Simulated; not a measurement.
# Bands by layer and vacuum level of the (001) face of hcp Tl (6-atom slab), part 3 of 4

Aim: the bands that angle-resolved photoemission would see on the (001) face of hcp Tl (6-atom slab), and the vacuum level.

DFT, PBEsol, plane-wave PAW, default files, scalar-relativistic (the session's first sound run).

So far, work function, upper face (eV): step 3 (relaxing the atoms) 3.74; step 4 (layer-resolved bands, DOS and potential) 3.74.

**5. With spin–orbit coupling**

This step: DFT, PBEsol, plane-wave PAW, default files, with spin-orbit coupling.

Spin–orbit coupling splits and shifts levels of heavy atoms, so the bands are solved again with spinors.

File input.yaml:

```yaml
crystal:
  lattice:
    - [3.456, 0.0, 0.0]
    - [-1.728, 2.9929837955, 0.0]
    - [0.0, 0.0, 29.8125]
  atoms:
    - { symbol: Tl, position: [0.3333333333, 0.6666666667, 0.7304164963] }
    - { symbol: Tl, position: [0.6666666667, 0.3333333333, 0.6376499576] }
    - { symbol: Tl, position: [0.3333333333, 0.6666666667, 0.546331237] }
    - { symbol: Tl, position: [0.6666666667, 0.3333333333, 0.453668763] }
    - { symbol: Tl, position: [0.3333333333, 0.6666666667, 0.3623500424] }
    - { symbol: Tl, position: [0.6666666667, 0.3333333333, 0.2695835037] }
kpoints:
  mp_grid: { grid: [12, 12, 1] }
  band_path:
    path:
      - [0.3333333333333, 0.3333333333333, 0.0]
      - [0.0, 0.0, 0.0]
      - [0.5, 0.0, 0.0]
      - [0.3333333333333, 0.3333333333333, 0.0]
    npoints: 20
scf:
  occupations: { method: fermi_dirac, width: 0.05 }
  n_extra_bands: 22
hamiltonian:
  xc: pbesol
  pseudopotentials: { kind: paw_fr }
output:
  forces: true
  write_potential: true
  volumetric_format: []
  fatbands: true
magnetization:
  noncollinear: true
  spin_orbit: true
```

Started as:

```
dft run input.yaml --threads 2 --pin off --max-ram 6144MiB --backend cpu --events-out ev --progress --plain --runs-dir out
```

Numbers of over 12 decimals in the logs are rounded to 6 here.

The program printed:

```text
[...]
non-collinear run that drives no moment, with spin-orbit: no starting moment large enough to seed its density (crystal.atoms[].spin), no starting occupations that ask for one, no magnetisation constraint and no magnetic field, so the semilocal B_xc is pinned to zero
Crystal: 6 atoms, lattice volume = 308.373 Å³
Basis set: ecut = 420 eV, 5961 PW (Γ), exchange–correlation on 48×48×400 points (8 copies of the dense FFT grid, shifted against one another)
Bands: 100, of which v1, the nominal top of the filled ones, is band 78 counted from 1 (77 counted from 0)
Symmetry: 12 space group operations + 12 with time reversal
[...]
k-points: 19 of 144
Projection manifold: j_resolved (fully-relativistic pseudo-atomic orbitals)
[...]
SCF iter   1: F=—  HF=-67983.858767 eV  |F-HF|=—  |Δ(HF+E_count)|=         —  Δρ=1.08e-2  dr2=2.25e0  dr2_m=0.00e0 (ungated)  ethr=2.90e-3  |M|=0.00e0 ∫|m|=0.00e0 μB  |m|>n=0.0e0 m-floor=0.0e0 τ_xc=0.0e0  β_m=1.00  ⟨swp⟩=1.8  Hψ=5761  notcnv=0
[...]
spin=Noncollinear: LDOS preconditioning applied to the charge; magnetization (m_x, m_y, m_z) channels mix plain (no charge-response kernel on spin).
SCF iter   2: F=—  HF=-67983.655697 eV  |F-HF|=—  |Δ(HF+E_count)|=   2.03e-1  Δρ=9.97e-3  dr2=3.09e-1  dr2_m=0.00e0 (ungated)  ethr=2.89e-3  |M|=0.00e0 ∫|m|=0.00e0 μB  |m|>n=0.0e0 m-floor=0.0e0 τ_xc=0.0e0  β_m=0.85  ⟨swp⟩=2.5  Hψ=2274  notcnv=0  defer=42
[...]
SCF iter   9: F=-67983.547464 eV  HF=-67983.547464 eV  |F-HF|=9.87e-9  |Δ(HF+E_count)|=   1.65e-7  Δρ=1.74e-6  dr2=1.76e-8  dr2_m=0.00e0 (ungated)  ethr=1.28e-10  |M|=0.00e0 ∫|m|=0.00e0 μB  |m|>n=0.0e0 m-floor=0.0e0 τ_xc=0.0e0  ⟨swp⟩=18.9  Hψ=8089  notcnv=0
SCF 1 converged in 9 iterations: F = -67983.547464 eV  dr2 = 1.76e-8
[...]
SCF converged after 9 iterations
Magnetization: |M| = 0.0000 μB,  M = (+0.0000, +0.0000, +0.0000) μB
Absolute magnetization: 0.0000 μB (∫|m|)
  site 0: m = (+0.0000, +0.0000, +0.0000) μB, |m| = 0.0000 μB  (R = 1.41 Å)
  site 1: m = (+0.0000, +0.0000, +0.0000) μB, |m| = 0.0000 μB  (R = 1.39 Å)
  site 2: m = (+0.0000, +0.0000, +0.0000) μB, |m| = 0.0000 μB  (R = 1.39 Å)
  site 3: m = (+0.0000, +0.0000, +0.0000) μB, |m| = 0.0000 μB  (R = 1.39 Å)
  site 4: m = (+0.0000, +0.0000, +0.0000) μB, |m| = 0.0000 μB  (R = 1.39 Å)
  site 5: m = (+0.0000, +0.0000, +0.0000) μB, |m| = 0.0000 μB  (R = 1.41 Å)
Free energy (F): -67983.547464 eV
[...]
Internal energy: -67983.524104 eV  (E = F + TS)
E sigma→0 (E₀):  -67983.535784 eV
Entropy (-TS):   -0.023361 eV (-3.893 meV/atom)
Fermi energy:    3.917308 eV
[...]
--- Forces (eV/Å), atoms counted from 1 ---
  atom   1  Tl    -0.00000000    -0.00000000    -0.05223995
  atom   2  Tl     0.00000000    -0.00000000     0.02240151
  atom   3  Tl    -0.00000000     0.00000000     0.03110167
  atom   4  Tl     0.00000000    -0.00000000    -0.03110167
  atom   5  Tl     0.00000000     0.00000000    -0.02240151
  atom   6  Tl     0.00000000     0.00000000     0.05223995
  max |Σ_I F_I| component: 1.04e-17 eV/Å
--- Band table (eV; the first three rows and the last of 19) ---
  k-point 0: bands = [... 74 lower, 3.0410, 3.0410, 4.8655, 4.8655, 6.6028, 6.6028, 7.4510, 7.4510, ... 18 higher]
  k-point 1: bands = [... 74 lower, 3.1689, 3.1689, 4.9657, 4.9657, 6.6876, 6.6876, 7.5583, 7.5583, ... 18 higher]
  k-point 2: bands = [... 74 lower, 3.5325, 3.5325, 5.2235, 5.2235, 6.8537, 6.8537, 7.8222, 7.8222, ... 18 higher]
  k-point 18: bands = [... 74 lower, 2.9790, 2.9790, 3.0421, 3.0421, 3.4036, 3.4036, 3.7628, 3.7628, ... 18 higher]
```

Elapsed: 7.5 min, on 2 threads of Arm Neoverse V1, shared host; peak memory 2.2 GiB.

Numbers from this step:

- free energy: -67983.5475 eV
- energy at zero smearing: -67983.5358 eV
- smearing term TS: 0.02336 eV
- Fermi energy: 3.917 eV
- work function, upper face: 3.857 eV
- work function, lower face: 3.857 eV

Electronic bands along the path, in eV, zero at the Fermi level; # counts the bands kept:

```csv
point,#9,#10,#13,#14,#15,#16,#17,#18
K,-0.94,-0.94,-0.51,-0.51,-0.15,-0.15,-0.03,-0.03
Γ,-0.88,-0.88,2.69,2.69,3.53,3.53,4.25,4.25
M,-2.11,-2.11,-1.18,-1.18,-0.77,-0.77,-0.04,-0.04
K,-0.94,-0.94,-0.51,-0.51,-0.15,-0.15,-0.03,-0.03
```

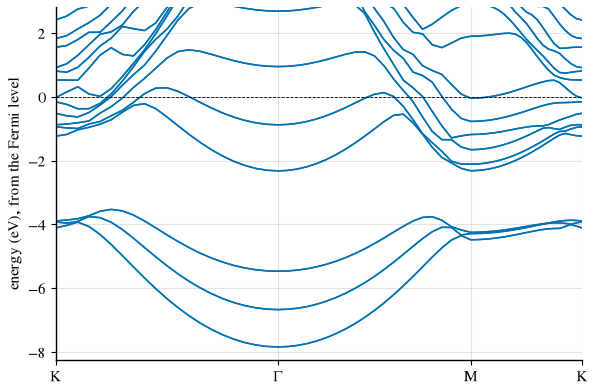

Electronic bands along the path.

Side by side:

```csv
quantity,this run,base run,difference
"work function, upper face (eV)",3.8571,3.7387,0.118
"work function, lower face (eV)",3.8571,3.7387,0.118
```

The two runs differ clearly in the work function, upper face: 3.86 eV against 3.74 eV.

**6. With RPBE**

This step: DFT, RPBE, plane-wave PAW, default files, scalar-relativistic.

The run is repeated with RPBE on the same cell, to see how much the levels hang on the functional.

File input.yaml:

```yaml
crystal:
  lattice:
    - [3.456, 0.0, 0.0]
    - [-1.728, 2.9929837955, 0.0]
    - [0.0, 0.0, 29.8125]
  atoms:
    - { symbol: Tl, position: [0.3333333333, 0.6666666667, 0.7304164963] }
    - { symbol: Tl, position: [0.6666666667, 0.3333333333, 0.6376499576] }
    - { symbol: Tl, position: [0.3333333333, 0.6666666667, 0.546331237] }
    - { symbol: Tl, position: [0.6666666667, 0.3333333333, 0.453668763] }
    - { symbol: Tl, position: [0.3333333333, 0.6666666667, 0.3623500424] }
    - { symbol: Tl, position: [0.6666666667, 0.3333333333, 0.2695835037] }
kpoints:
  mp_grid: { grid: [12, 12, 1] }
scf:
  occupations: { method: fermi_dirac, width: 0.05 }
  n_extra_bands: 11
hamiltonian:
  xc: rpbe
  pseudopotentials: { kind: paw }
output:
  forces: true
  write_potential: true
  volumetric_format: []
  eigenstates:
    kpoints:
      - [0.33333333, 0.33333333, 0.0]
      - [0.31666667, 0.31666667, 0.0]
      - [0.3, 0.3, 0.0]
      - [0.28333333, 0.28333333, 0.0]
      - [0.26666667, 0.26666667, 0.0]
      - [0.25, 0.25, 0.0]
      # [... 40 more points ...]
      - [0.36666667, 0.26666667, 0.0]
      - [0.35, 0.3, 0.0]
    e_range: [-8.0, 4.0]
    unfold:
      supercell_matrix: [[1, 0, 0], [0, 1, 0], [0, 0, 1]]
      layers:
        axis: 3
        edges: [0.135412, 0.315967, 0.453616, 0.546384, 0.684033, 0.864588]
```

The program printed:

```text
[...]
Crystal: 6 atoms, lattice volume = 308.373 Å³
Basis set: ecut = 420 eV, 5961 PW (Γ), exchange–correlation on 48×48×400 points (8 copies of the dense FFT grid, shifted against one another)
Bands: 50, of which v1, the nominal top of the filled ones, is band 39 counted from 1 (38 counted from 0)
Symmetry: 12 space group operations
[...]
k-points: 19 of 144
[...]
SCF iter   1: F=—  HF=-68754.124759 eV  |F-HF|=—  |Δ(HF+E_count)|=         —  Δρ=1.78e-3  dr2=1.30e-2  ethr=1.77e-3  ⟨swp⟩=6.6  Hψ=3949  notcnv=0  defer=10
[...]
SCF iter   6: F=-68754.120482 eV  HF=-68754.120482 eV  |F-HF|=7.78e-8  |Δ(HF+E_count)|=   4.67e-7  Δρ=4.14e-6  dr2=5.54e-8  ethr=1.28e-10  ⟨swp⟩=14.7  Hψ=8102  notcnv=0
SCF 1 converged in 6 iterations: F = -68754.120482 eV  dr2 = 5.54e-8
[...]
WARN: The input density's exchange-correlation potential varies sharply where the density is thin. Do not read a vacuum level from v_tot or v_xc, or from such a field of the output density. On a cell that repeats whose density bears no net charge and no dipole along the vacuum's axis use v_es (v_loc + v_h of the components); under efield.dipole_correction with no amplitude use v_es + v_field, which holds any external [...]
SCF converged after 6 iterations
Free energy (F): -68754.120482 eV
[...]
Internal energy: -68754.095917 eV  (E = F + TS)
E sigma→0 (E₀):  -68754.108200 eV
Entropy (-TS):   -0.024564 eV (-4.094 meV/atom)
Fermi energy:    4.381544 eV
[...]
--- Forces (eV/Å), atoms counted from 1 ---
  atom   1  Tl     0.00000000    -0.00000000     0.32828924
  atom   2  Tl     0.00000000    -0.00000000     0.01314067
  atom   3  Tl    -0.00000000     0.00000000    -0.00763782
  atom   4  Tl     0.00000000    -0.00000000     0.00763782
  atom   5  Tl    -0.00000000     0.00000000    -0.01314067
  atom   6  Tl    -0.00000000     0.00000000    -0.32828924
  max |Σ_I F_I| component: 1.85e-17 eV/Å
--- Band table (eV; the first three rows and the last of 19) ---
  k-point 0: bands = [... 35 lower, -1.2992, 2.0117, 3.4304, 5.2396, 6.8183, 7.4387, 8.2947, 8.5799, ... 7 higher]
  k-point 1: bands = [... 35 lower, -1.2008, 2.1719, 3.5616, 5.3463, 6.9186, 7.5511, 8.3932, 8.6857, ... 7 higher]
  k-point 2: bands = [... 35 lower, -0.9042, 2.6375, 3.9385, 5.6318, 7.1699, 7.8650, 8.5309, 8.6351, ... 7 higher]
  k-point 18: bands = [... 35 lower, 0.2595, 3.1538, 3.5608, 3.7037, 3.7037, 4.2365, 4.5041, 4.5041, ... 7 higher]
```

Run time: 23 s. Hardware: 2 threads; peak memory 0.74 GiB; 46 s of CPU time.

This step gave:

```yaml
free_energy: -68754.1205 eV
energy_at_zero_smearing: -68754.1082 eV
smearing_term_ts: 0.02456 eV
fermi_energy: 4.382 eV
work_function_upper_face: 3.478 eV
work_function_lower_face: 3.478 eV
```

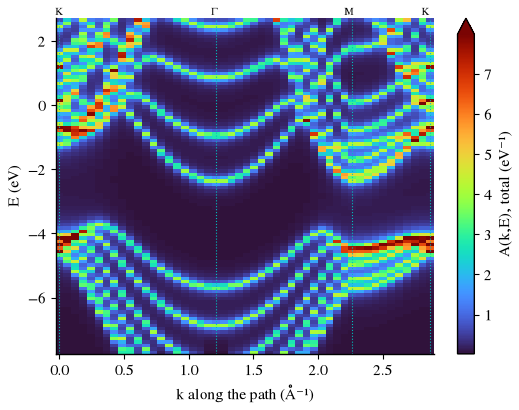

A(k,E), total over k along the path and E. Zero: Fermi level.

Peaks of A(k,E) at the labelled points: for each region the eleven nearest the zero at most, each over 6 % of that point's highest, and the highest may be left out; weight and spread sum the levels within three half widths or 0.3 eV, so near peaks share levels. Peaks of the spectral function, the first 40 of 78 rows:

```csv
point,weight on,E (eV),A (1/eV),weight near the peak,rms spread of levels (eV)
K,total,-4.34,9.865,6,0.176
K,total,-4.12,9.125,4,0.112
K,total,-1.22,4.354,1,0
K,total,-0.68,9.222,3,0.067
K,total,-0.14,4.98,3,0.126
K,total,0.12,8.562,3,0.126
K,total,0.66,4.427,1,0
K,total,1.22,8.233,2,0
K,total,1.6,4.419,1,0
K,total,2.44,4.086,1,0
K,top,-4.12,2.15,0.863,0.11
K,top,-1.22,0.28,0.055,0
K,top,-0.8,0.942,0.403,0.07
K,top,-0.68,1.162,0.403,0.07
K,top,-0.14,1.205,0.696,0.129
K,top,0.12,1.892,0.696,0.129
K,top,0.66,1.13,0.262,0
K,top,1.22,1.563,0.378,0
K,top,1.6,0.847,0.192,0
K,top,2.44,0.356,0.083,0
K,middle,-4.56,2.199,0.612,0.07
K,middle,-4.12,1.646,0.465,0.084
K,middle,-1.22,1.146,0.276,0
K,middle,-0.68,1.919,0.496,0.037
K,middle,-0.14,0.989,0.372,0.131
K,middle,0.12,0.72,0.372,0.131
K,middle,0.66,0.531,0.117,0
K,middle,1.22,1.555,0.383,0
K,middle,1.6,0.554,0.119,0
K,middle,2.44,0.94,0.233,0
Γ,total,-6.88,3.999,1,0
Γ,total,-5.68,4.001,1,0
Γ,total,-2.36,3.941,1,0
Γ,total,-0.96,3.958,1,0
Γ,total,0.86,4.006,1,0
Γ,total,2.44,4.064,1,0
Γ,top,-6.88,0.816,0.205,0
Γ,top,-5.68,0.46,0.114,0
Γ,top,-2.36,0.608,0.154,0
Γ,top,-0.96,1.064,0.269,0
```

The planar mean, electrostatic potential oscillates, so the rows of the table below give means over windows of 2.76 Å about each position, cut where the curve ends. Its maxima inside the range that stand out by 2 % of the span (Å: eV): 9.4: 0.967, 12.2: 0.939, 14.9: 1.12, 17.6: 0.939, 20.4: 0.967. Its minima: 8.0: -12.2, 10.7: -12.1, 13.6: -12.2, 16.2: -12.2, 19.1: -12.1, 21.8: -12.2.

From the Fermi level. Planar mean, electrostatic potential against z; means over each step:

```csv
z (Å),"planar mean, electrostatic potential (eV)"
1.38,3.48
4.14,3.46
6.90,-2.43
9.66,-5.44
12.42,-5.57
15.18,-5.37
17.94,-5.56
20.70,-5.45
23.46,0.585
26.22,3.47
28.98,3.48
```

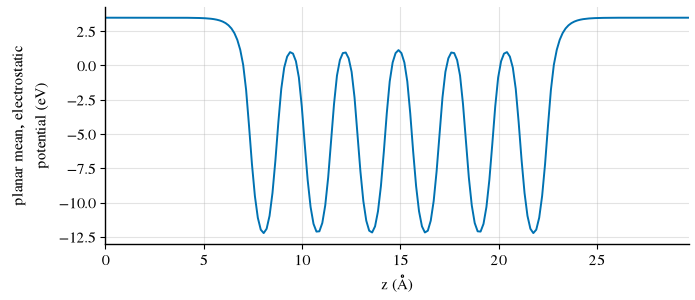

Planar mean, electrostatic potential against z.

Levels are drawn here with a half width of 0.08 eV, so heights of A(k,E) don't compare between steps with other widths.

The two runs compared:

```csv
quantity,this run,base run,difference
"work function, upper face (eV)",3.478,3.7387,-0.261
"work function, lower face (eV)",3.478,3.7387,-0.261
```

One result that differs is the work function, upper face, 3.48 eV against 3.74 eV.

**7. Constant-energy maps**

This step: DFT, PBEsol, plane-wave PAW, default files, scalar-relativistic.

Analysers record intensity over the zone at fixed energy, so the same weights are taken on a square grid of wave vectors.

input.yaml, the sections that differ from step 6:

```yaml
hamiltonian:
  xc: pbesol
  pseudopotentials: { kind: paw }
output:
  forces: true
  write_potential: true
  volumetric_format: []
  eigenstates:
    kpoints:
      - [0.2838486, -0.2621296, 0.0]
      - [0.3733675, -0.3068891, 0.0]
      - [0.4628864, -0.3516485, 0.0]
      - [-0.4475946, -0.396408, 0.0]
      - [-0.3580757, -0.4411675, 0.0]
      - [-0.2685568, -0.4859269, 0.0]
      # [... 73 more points ...]
      - [-0.0895189, 0.0447595, 0.0]
      - [0.0, 0.0, 0.0]
    e_range: [-3.0, 1.5]
    unfold:
      supercell_matrix: [[1, 0, 0], [0, 1, 0], [0, 0, 1]]
      layers:
        axis: 3
        edges: [0.135412, 0.315967, 0.453616, 0.546384, 0.684033, 0.864588]
# crystal, kpoints, scf: as in step 6
```

The program printed:

```text
[...]
Crystal: 6 atoms, lattice volume = 308.373 Å³
Basis set: ecut = 420 eV, 5961 PW (Γ), exchange–correlation on 48×48×400 points (8 copies of the dense FFT grid, shifted against one another)
Bands: 50, of which v1, the nominal top of the filled ones, is band 39 counted from 1 (38 counted from 0)
Symmetry: 12 space group operations
[...]
k-points: 19 of 144
[...]
SCF iter   1: F=—  HF=-67773.594022 eV  |F-HF|=—  |Δ(HF+E_count)|=         —  Δρ=2.04e-3  dr2=2.42e-2  ethr=1.77e-3  ⟨swp⟩=6.9  Hψ=4057  notcnv=0  defer=13
[...]
SCF iter   7: F=-67773.586283 eV  HF=-67773.586283 eV  |F-HF|=1.83e-8  |Δ(HF+E_count)|=   7.20e-8  Δρ=2.51e-6  dr2=3.78e-8  ethr=1.28e-10  ⟨swp⟩=15.8  Hψ=7551  notcnv=0
SCF 1 converged in 7 iterations: F = -67773.586283 eV  dr2 = 3.78e-8
[...]
SCF converged after 7 iterations
Free energy (F): -67773.586283 eV
[...]
Internal energy: -67773.561668 eV  (E = F + TS)
E sigma→0 (E₀):  -67773.573976 eV
Entropy (-TS):   -0.024614 eV (-4.102 meV/atom)
Fermi energy:    4.065156 eV
[...]
--- Forces (eV/Å), atoms counted from 1 ---
  atom   1  Tl    -0.00000000    -0.00000000    -0.00515058
  atom   2  Tl     0.00000000    -0.00000000    -0.00319957
  atom   3  Tl     0.00000000     0.00000000     0.00452950
  atom   4  Tl     0.00000000    -0.00000000    -0.00452950
  atom   5  Tl    -0.00000000     0.00000000     0.00319957
  atom   6  Tl     0.00000000     0.00000000     0.00515058
  max |Σ_I F_I| component: 1.62e-17 eV/Å
--- Band table (eV; the first three rows and the last of 19) ---
  k-point 0: bands = [... 35 lower, -1.6012, 1.6902, 3.1183, 4.9558, 6.6867, 7.4854, 8.2602, 8.5218, ... 7 higher]
  k-point 1: bands = [... 35 lower, -1.5034, 1.8512, 3.2498, 5.0623, 6.7820, 7.5971, 8.3620, 8.6235, ... 7 higher]
  k-point 2: bands = [... 35 lower, -1.2084, 2.3191, 3.6276, 5.3447, 7.0025, 7.9006, 8.2547, 8.5663, ... 7 higher]
  k-point 18: bands = [... 35 lower, -0.0446, 2.8327, 3.2403, 3.3865, 3.3865, 3.9144, 4.1880, 4.1880, ... 7 higher]
```

Elapsed: 34 s, on 2 threads; peak memory 0.93 GiB; 67 s of CPU time.

Numbers from this step:

```
free energy               : -67773.5863 eV
energy at zero smearing   : -67773.5740 eV
smearing term TS          : 0.02461 eV
Fermi energy              : 4.065 eV
work function, upper face : 3.739 eV
work function, lower face : 3.739 eV
```

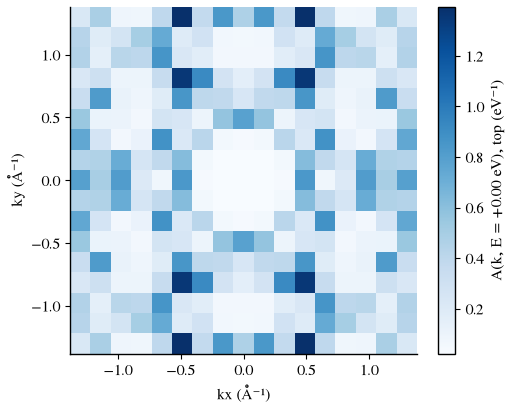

A(k, E = +0.00 eV), top over kx and ky. Zero: Fermi level; centre [0, 0, 0]; axes [1, 0, 0], [0, 1, 0].

(Part 3 of 4 ends here.)

[Logs are printed without paths, hosts, clocks, repeated set-up lines and the standing remarks that a program may print on its own settings, such as how far it seeks lower states.]

[Hosts, paths, dates, database ids (printed as entryN), source tags and the programs' standing remarks are cut or masked in the printed files.]

[Maps of the electrostatic potential energy from the program leave out the sawtooth potential of an applied field or a dipole correction, so their vacuum need not be flat; work functions include it.]
